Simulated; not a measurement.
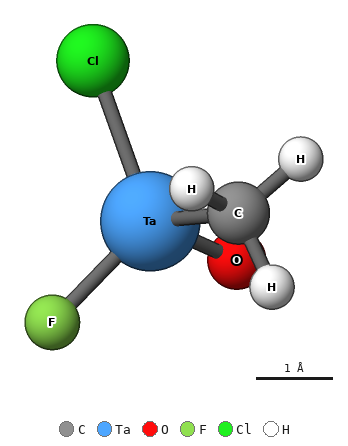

Fig. 1: The input geometry (ball-and-stick view, seen at a tilt). Sticks mark near contacts. Bond lengths as drawn: Cl–Ta 2.30 Å, C–H 1.09 Å, C–Ta 2.14 Å, F–Ta 1.87 Å and O–Ta 1.71 Å.

**Molecular dynamics, with input and output: CH3ClFOTa**

System: CH3ClFOTa.
Method: RKS r2SCAN-d4/def2-SVP.

The geometry comes from this level: PBE0-D4/def2-TZVP.

## Log
```
Functional definition: r2SCAN
  name "r2SCAN"
  cite "Furness, Kaplan, Ning, Perdew & Sun, J. Phys. Chem. Lett. 11, 8208 (2020) doi:10.1021/acs.jpclett.0c02405"
  cite "Furness, Kaplan, Ning, Perdew & Sun, J. Phys. Chem. Lett. 11, 9248 (2020) doi:10.1021/acs.jpclett.0c03077"
  parent r2scan
  parameter k0 = 0.174
  parameter k1 = 0.065
  parameter a1 = 4.9479
  exchange = r2scan_x(k0 = k0, k1 = k1, a1 = a1)
  correlation = r2scan_c
1122 factors; their error is unknown
mean field evaluation 1: about -19903.6228 eV, gradient 8.7e1 eV
mean field evaluation 2: about -19709.8859 eV, gradient 2.7e2 eV
mean field evaluation 4: about -19917.1622 eV, gradient 3.0e1 eV
mean field evaluation 8: about -19918.8739 eV, gradient 7.4e-1 eV
mean field evaluation 16: about -19918.8180 eV, gradient 4.9e-4 eV
mean field -19918.81802660 eV, -732.0030610179 hartree, gradient 2.2e-5 eV, S^2 0.000000; 0 other end points of the search recorded, 0 dependent functions left out
the calculation of the forces begins
reference -19918.81804693 eV, -732.0030617647 hartree; 28, 28 occupied and 79, 79 virtual orbitals, 1122 factors
md step     0: t =     0.00 fs  T =   300.0 K  F+E_penalty+E_count = -19918.86186831 eV  E_kin = 0.232668 eV  conserved = -19918.62920031 eV  (32 SCF iters)
these checks for a lower state are left out or cut short: starts, cluster_reference, orbital_swaps, neighbouring_geometries, increment
1122 factors; their error is unknown
mean field -19918.80598020 eV, -732.0026183207 hartree, gradient 2.6e-5 eV, S^2 0.000000; 0 other end points of the search recorded, 0 dependent functions left out
[... from here on the field's lines of each further geometry are left out, up to the last ...]
md step     1: t =     1.00 fs  T =   285.2 K  F+E_penalty+E_count = -19918.84982867 eV  E_kin = 0.221196 eV  conserved = -19918.62863303 eV  (32 SCF iters, 3 dispersion substeps)
md step     2: t =     2.00 fs  T =   266.2 K  F+E_penalty+E_count = -19918.83485029 eV  E_kin = 0.206437 eV  conserved = -19918.62841635 eV  (34 SCF iters, 3 dispersion substeps)
md step     3: t =     3.00 fs  T =   247.3 K  F+E_penalty+E_count = -19918.82038558 eV  E_kin = 0.191807 eV  conserved = -19918.62858751 eV  (33 SCF iters, 3 dispersion substeps)
md step     4: t =     4.00 fs  T =   226.8 K  F+E_penalty+E_count = -19918.80446332 eV  E_kin = 0.175912 eV  conserved = -19918.62857368 eV  (33 SCF iters, 3 dispersion substeps)
md step     5: t =     5.00 fs  T =   205.7 K  F+E_penalty+E_count = -19918.78760268 eV  E_kin = 0.159516 eV  conserved = -19918.62812828 eV  (33 SCF iters, 3 dispersion substeps)
md step     6: t =     6.00 fs  T =   192.0 K  F+E_penalty+E_count = -19918.77646603 eV  E_kin = 0.148894 eV  conserved = -19918.62764105 eV  (35 SCF iters, 3 dispersion substeps)
md step     7: t =     7.00 fs  T =   194.5 K  F+E_penalty+E_count = -19918.77832761 eV  E_kin = 0.150826 eV  conserved = -19918.62760832 eV  (33 SCF iters, 3 dispersion substeps)
md step     8: t =     8.00 fs  T =   213.6 K  F+E_penalty+E_count = -19918.79360762 eV  E_kin = 0.165623 eV  conserved = -19918.62814270 eV  (33 SCF iters, 3 dispersion substeps)
md step     9: t =     9.00 fs  T =   239.1 K  F+E_penalty+E_count = -19918.81410162 eV  E_kin = 0.185445 eV  conserved = -19918.62888133 eV  (33 SCF iters, 3 dispersion substeps)
md step    10: t =    10.00 fs  T =   257.4 K  F+E_penalty+E_count = -19918.82855862 eV  E_kin = 0.199613 eV  conserved = -19918.62925062 eV  (33 SCF iters, 3 dispersion substeps)
md step    11: t =    11.00 fs  T =   261.3 K  F+E_penalty+E_count = -19918.83128977 eV  E_kin = 0.202668 eV  conserved = -19918.62901763 eV  (33 SCF iters, 3 dispersion substeps)
md step    12: t =    12.00 fs  T =   254.3 K  F+E_penalty+E_count = -19918.82539741 eV  E_kin = 0.197239 eV  conserved = -19918.62864931 eV  (33 SCF iters, 3 dispersion substeps)
md step    13: t =    13.00 fs  T =   242.3 K  F+E_penalty+E_count = -19918.81600884 eV  E_kin = 0.187882 eV  conserved = -19918.62871593 eV  (33 SCF iters, 3 dispersion substeps)
md step    14: t =    14.00 fs  T =   224.4 K  F+E_penalty+E_count = -19918.80234326 eV  E_kin = 0.174033 eV  conserved = -19918.62899820 eV  (34 SCF iters, 3 dispersion substeps)
md step    15: t =    15.00 fs  T =   196.8 K  F+E_penalty+E_count = -19918.78068510 eV  E_kin = 0.152606 eV  conserved = -19918.62886436 eV  (33 SCF iters, 3 dispersion substeps)
md step    16: t =    16.00 fs  T =   162.3 K  F+E_penalty+E_count = -19918.75323127 eV  E_kin = 0.125868 eV  conserved = -19918.62824150 eV  (33 SCF iters, 3 dispersion substeps)
md step    17: t =    17.00 fs  T =   132.4 K  F+E_penalty+E_count = -19918.72934470 eV  E_kin = 0.102671 eV  conserved = -19918.62763934 eV  (34 SCF iters, 3 dispersion substeps)
md step    18: t =    18.00 fs  T =   118.2 K  F+E_penalty+E_count = -19918.71816173 eV  E_kin = 0.091680 eV  conserved = -19918.62753235 eV  (34 SCF iters, 3 dispersion substeps)
md step    19: t =    19.00 fs  T =   121.9 K  F+E_penalty+E_count = -19918.72135186 eV  E_kin = 0.094536 eV  conserved = -19918.62795925 eV  (33 SCF iters, 3 dispersion substeps)
the calculation of the forces begins
reference -19918.68910436 eV, -731.9983232127 hartree; 28, 28 occupied and 79, 79 virtual orbitals, 1122 factors
1122 factors; their error is unknown
mean field evaluation 192: about -19918.7435 eV, gradient 9.6e-1 eV
mean field -19918.68908396 eV, -731.9983224632 hartree, gradient 2.2e-5 eV, S^2 0.000000; 1 other end points of the search recorded, 0 dependent functions left out
the calculation of the forces begins
reference -19918.68910436 eV, -731.9983232127 hartree; 28, 28 occupied and 79, 79 virtual orbitals, 1122 factors
md step    20: t =    20.00 fs  T =   135.7 K  F+E_penalty+E_count = -19918.73247116 eV  E_kin = 0.105206 eV  conserved = -19918.62852026 eV  (32 SCF iters, 3 dispersion substeps)
```

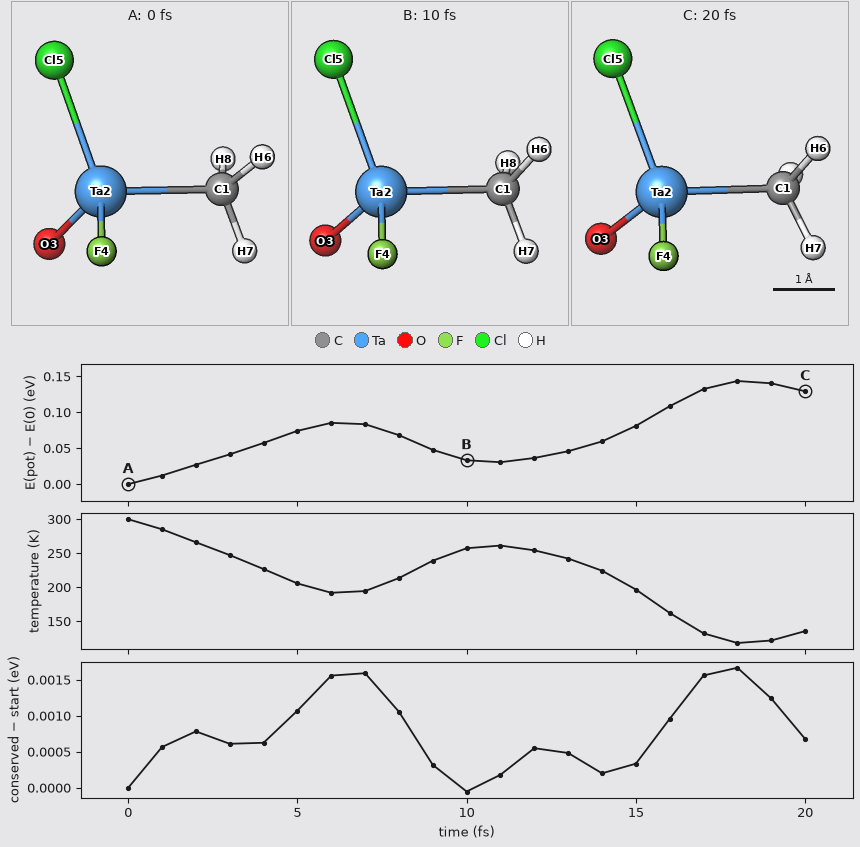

Fig. 2: Frames of the molecular dynamics (ball-and-stick, seen at a tilt) above the curves, on which the letters mark them. The trajectory kept here has 21 frames over 20 fs. The temperature starts at 300 K, ranges from 118 to 300 K and averages 192 K over the second half. The potential energy ends 0.129 eV above its first value. The conserved quantity stays within 0.0017 eV. After an unweighted best fit of the last frame on the first, the root-mean-square displacement is 0.16 Å.

```
Total energy: -19918.73249156 eV, -731.9999176629 hartree
Atom 0 at    -0.873215    -0.268926     0.663310 Å, force    -0.080815    -0.576455     0.026116 eV/Å
Atom 1 at     0.763194     0.140705    -0.640233 Å, force     1.437539     0.166279    -0.153237 eV/Å
Atom 2 at     2.246529    -0.047703     0.263616 Å, force    -1.443669    -0.167328    -0.553367 eV/Å
Atom 3 at     0.687680    -1.158293    -2.039024 Å, force     0.024279     0.567214     0.605173 eV/Å
Atom 4 at     0.710284     2.424424    -1.159843 Å, force    -0.152900    -0.545485     0.019898 eV/Å
Atom 5 at    -1.799111     0.033589     0.120903 Å, force     0.185381     0.322103     0.409446 eV/Å
Atom 6 at    -1.008885    -1.358635     0.803972 Å, force     0.255650    -0.154921    -0.133835 eV/Å
Atom 7 at    -0.783497     0.104801     1.698503 Å, force    -0.225464     0.388592    -0.220193 eV/Å
Dipole moment:    -0.604597    -0.084079     0.042965 e Å
```

## Trajectory as extended XYZ (Å, eV, eV/Å), 12 of the 21 frames kept, from step=0 to step=20
```
8
Properties=species:S:1:pos:R:3:forces:R:3 step=0 time_fs=0.0 energy=-19918.86187 temperature=300.0
C    -0.8389   -0.2789    0.6929    0.2789   0.0674  -0.2089
Ta    0.7740    0.1509   -0.6408   -0.6634   0.1482  -0.1906
O     2.1548   -0.1688    0.3109    0.6289  -0.1685   0.4623
F     0.6872   -1.0769   -2.0490    0.0015  -0.2879  -0.2501
Cl    0.6789    2.3826   -1.1885   -0.0002   0.3202  -0.0448
H    -1.8054   -0.1158    0.2050   -0.2815   0.0491  -0.1546
H    -0.7850   -1.3160    1.0385    0.0181  -0.3099   0.1135
H    -0.7734    0.3659    1.5752    0.0177   0.1813   0.2733
8
Properties=species:S:1:pos:R:3:forces:R:3 step=2 time_fs=2.0 energy=-19918.83485 temperature=266.2
C    -0.8438   -0.2813    0.6907    0.4897   0.0382  -0.2317
Ta    0.7736    0.1496   -0.6398   -1.0510   0.2718  -0.6828
O     2.1567   -0.1533    0.2994    0.9793  -0.2884   0.7419
F     0.6870   -1.0868   -2.0506    0.0145  -0.1513  -0.0807
Cl    0.6822    2.3870   -1.1856   -0.0073   0.2174  -0.0287
H    -1.7988   -0.0605    0.2198   -0.5242  -0.1389  -0.4286
H    -0.7825   -1.3373    0.9943   -0.1279  -0.0434   0.1544
H    -0.8043    0.3689    1.5643    0.2269   0.0947   0.5562
8
Properties=species:S:1:pos:R:3:forces:R:3 step=4 time_fs=4.0 energy=-19918.80446 temperature=226.8
C    -0.8474   -0.2834    0.6877    0.0448   0.3321  -0.0781
Ta    0.7730    0.1484   -0.6390   -1.2766   0.3412  -1.0536
O     2.1610   -0.1385    0.2897    1.1783  -0.3644   0.9075
F     0.6868   -1.0970   -2.0525    0.0265  -0.0083   0.0884
Cl    0.6856    2.3917   -1.1828   -0.0163   0.1138  -0.0145
H    -1.8103   -0.0108    0.2192   -0.0314  -0.4269  -0.2823
H    -0.7849   -1.3601    0.9560   -0.2586   0.3262   0.1506
H    -0.8267    0.3746    1.5733    0.3333  -0.3136   0.2819
8
Properties=species:S:1:pos:R:3:forces:R:3 step=5 time_fs=5.0 energy=-19918.78760 temperature=205.7
C    -0.8490   -0.2842    0.6861   -0.2306   0.5627   0.0017
Ta    0.7726    0.1479   -0.6386   -1.3083   0.3527  -1.1799
O     2.1641   -0.1314    0.2857    1.2016  -0.3834   0.9370
F     0.6867   -1.1021   -2.0533    0.0313   0.0638   0.1705
Cl    0.6873    2.3940   -1.1814   -0.0219   0.0618  -0.0080
H    -1.8180    0.0087    0.2144    0.2757  -0.5558  -0.1493
H    -0.7895   -1.3676    0.9389   -0.2961   0.4125   0.1593
H    -0.8333    0.3741    1.5828    0.3484  -0.5144   0.0688
8
Properties=species:S:1:pos:R:3:forces:R:3 step=7 time_fs=7.0 energy=-19918.77833 temperature=194.5
C    -0.8530   -0.2842    0.6830   -0.4591   0.8776   0.0592
Ta    0.7717    0.1468   -0.6381   -1.1924   0.3293  -1.3027
O     2.1726   -0.1180    0.2792    1.0798  -0.3842   0.8843
F     0.6866   -1.1122   -2.0548    0.0371   0.2053   0.3257
Cl    0.6906    2.3988   -1.1786   -0.0360  -0.0428   0.0042
H    -1.8234    0.0309    0.2014    0.5530  -0.6312   0.0128
H    -0.8073   -1.3708    0.9096   -0.2978   0.3021   0.1937
H    -0.8366    0.3570    1.6021    0.3153  -0.6561  -0.1773
8
Properties=species:S:1:pos:R:3:forces:R:3 step=9 time_fs=9.0 energy=-19918.81410 temperature=239.1
C    -0.8583   -0.2815    0.6800   -0.1024   0.7189  -0.0319
Ta    0.7704    0.1458   -0.6379   -0.8576   0.2536  -1.2608
O     2.1837   -0.1054    0.2749    0.7537  -0.3453   0.7006
F     0.6866   -1.1219   -2.0555    0.0375   0.3369   0.4615
Cl    0.6938    2.4036   -1.1758   -0.0539  -0.1463   0.0150
H    -1.8091    0.0297    0.1883    0.2192  -0.3967  -0.0594
H    -0.8364   -1.3630    0.8876   -0.2147  -0.0343   0.2035
H    -0.8280    0.3158    1.6156    0.2183  -0.3868  -0.0286
8
Properties=species:S:1:pos:R:3:forces:R:3 step=11 time_fs=11.0 energy=-19918.83129 temperature=261.3
C    -0.8638   -0.2765    0.6769    0.5494   0.0822  -0.1138
Ta    0.7690    0.1448   -0.6379   -0.3756   0.1509  -1.0936
O     2.1965   -0.0937    0.2723    0.2903  -0.2854   0.4308
F     0.6867   -1.1309   -2.0554    0.0347   0.4504   0.5689
Cl    0.6971    2.4082   -1.1729   -0.0741  -0.2437   0.0232
H    -1.7873    0.0138    0.1726   -0.4219   0.0217  -0.2449
H    -0.8736   -1.3562    0.8733   -0.0831  -0.2376   0.1333
H    -0.8111    0.2603    1.6285    0.0802   0.0615   0.2962
8
Properties=species:S:1:pos:R:3:forces:R:3 step=13 time_fs=13.0 energy=-19918.81601 temperature=242.3
C    -0.8677   -0.2713    0.6734    0.7259  -0.5269  -0.0322
Ta    0.7675    0.1439   -0.6382    0.1574   0.0591  -0.8610
O     2.2101   -0.0827    0.2707   -0.2205  -0.2254   0.1315
F     0.6868   -1.1390   -2.0541    0.0320   0.5377   0.6407
Cl    0.7002    2.4125   -1.1701   -0.0943  -0.3298   0.0272
H    -1.7804   -0.0016    0.1482   -0.5719   0.3018  -0.1490
H    -0.9139   -1.3576    0.8638    0.0641  -0.1201  -0.0064
H    -0.7912    0.2065    1.6518   -0.0927   0.3036   0.2492
8
Properties=species:S:1:pos:R:3:forces:R:3 step=15 time_fs=15.0 energy=-19918.78069 temperature=196.8
C    -0.8694   -0.2677    0.6699    0.2282  -0.7531   0.1349
Ta    0.7661    0.1430   -0.6386    0.6555   0.0128  -0.6182
O     2.2232   -0.0722    0.2694   -0.6989  -0.1805  -0.1465
F     0.6870   -1.1460   -2.0515    0.0302   0.5922   0.6747
Cl    0.7033    2.4165   -1.1672   -0.1127  -0.4037   0.0275
H    -1.7935   -0.0061    0.1191   -0.0297   0.3259   0.3127
H    -0.9519   -1.3634    0.8541    0.1951   0.1145  -0.1367
H    -0.7748    0.1637    1.6834   -0.2677   0.2919  -0.2484
8
Properties=species:S:1:pos:R:3:forces:R:3 step=16 time_fs=16.0 energy=-19918.75323 temperature=162.3
C    -0.8699   -0.2668    0.6683   -0.0538  -0.7622   0.1969
Ta    0.7654    0.1425   -0.6389    0.8728   0.0126  -0.5045
O     2.2291   -0.0671    0.2687   -0.9081  -0.1662  -0.2660
F     0.6871   -1.1491   -2.0497    0.0294   0.6060   0.6781
Cl    0.7047    2.4184   -1.1657   -0.1212  -0.4368   0.0266
H    -1.8020   -0.0037    0.1078    0.2653   0.2995   0.5307
H    -0.9683   -1.3651    0.8476    0.2433   0.1777  -0.1756
H    -0.7701    0.1466    1.6970   -0.3276   0.2694  -0.4860
8
Properties=species:S:1:pos:R:3:forces:R:3 step=18 time_fs=18.0 energy=-19918.71816 temperature=118.2
C    -0.8711   -0.2668    0.6655   -0.3166  -0.6799   0.1932
Ta    0.7642    0.1416   -0.6395    1.2224   0.0593  -0.3052
O     2.2393   -0.0572    0.2667   -1.2431  -0.1551  -0.4516
F     0.6873   -1.1543   -2.0450    0.0272   0.6057   0.6589
Cl    0.7076    2.4217   -1.1628   -0.1375  -0.4961   0.0238
H    -1.8095    0.0096    0.1018    0.5065   0.2727   0.6854
H    -0.9940   -1.3636    0.8293    0.2870   0.1022  -0.1876
H    -0.7704    0.1200    1.7089   -0.3460   0.2913  -0.6169
8
Properties=species:S:1:pos:R:3:forces:R:3 step=20 time_fs=20.0 energy=-19918.73247 temperature=135.7
C    -0.8732   -0.2689    0.6633   -0.0808  -0.5765   0.0261
Ta    0.7632    0.1407   -0.6402    1.4375   0.1663  -0.1532
O     2.2465   -0.0477    0.2636   -1.4437  -0.1673  -0.5534
F     0.6877   -1.1583   -2.0390    0.0243   0.5672   0.6052
Cl    0.7103    2.4244   -1.1598   -0.1529  -0.5455   0.0199
H    -1.7991    0.0336    0.1209    0.1854   0.3221   0.4094
H    -1.0089   -1.3586    0.8040    0.2556  -0.1549  -0.1338
H    -0.7835    0.1048    1.6985   -0.2255   0.3886  -0.2202
```

The run was set up as follows.

## The input
```yaml
crystal:
  periodic: [false, false, false]
  atoms:
    - {symbol: C, position_ang: [-0.838860, -0.278906, 0.692923]}
    - {symbol: Ta, position_ang: [0.773958, 0.150872, -0.640815]}
    - {symbol: O, position_ang: [2.154790, -0.168818, 0.310910]}
    - {symbol: F, position_ang: [0.687209, -1.076924, -2.048956]}
    - {symbol: Cl, position_ang: [0.678885, 2.382574, -1.188482]}
    - {symbol: H, position_ang: [-1.805444, -0.115788, 0.205046]}
    - {symbol: H, position_ang: [-0.785007, -1.316024, 1.038521]}
    - {symbol: H, position_ang: [-0.773432, 0.365915, 1.575154]}
basis:
  gaussian: {orbitals: def2-SVP}
hamiltonian: {xc: {name: r2SCAN}, dispersion: d4}
md: {timestep: 1 fs, n_steps: 20, ensemble: nvt_nose_hoover, temperature: 300, initial_velocities: maxwell_boltzmann, seed: 222}
```

Launch command:
```bash
dft run in.yaml --threads 4 --pin off --events-out ev --progress --plain --max-ram 10444MiB
```

## Summary

| quantity | value |
| --- | --- |
| outcome | finished |
| mean temperature over the second half | 192 K |
| trajectory | 20 steps, 20 fs |
| ensemble | nvt_nose_hoover |
| temperature in the input | 300 K |
| time step | 1 fs |
| potential energy (last step) | −19918.7325 eV |
| mean-field energy (last step) | −19918.6891 eV |
| dispersion energy (last step) | −0.0434 eV |
| SCF solution under orbital rotations (last step) | stable |
| largest force (length of the vector) (last step) | 1.555 eV/Å |
| dipole moment (last step) | 2.94 D |
| hardware | 4 threads of Intel Xeon, 15 GiB of memory available, shared host |
| wall time | 25 s (CPU time 93 s) |
| peak memory | 0.2 GiB |

## Remarks

So short a trajectory is not equilibrated. The temperature stays far from the 300 K of the thermostat over the second half: the run isn't equilibrated.
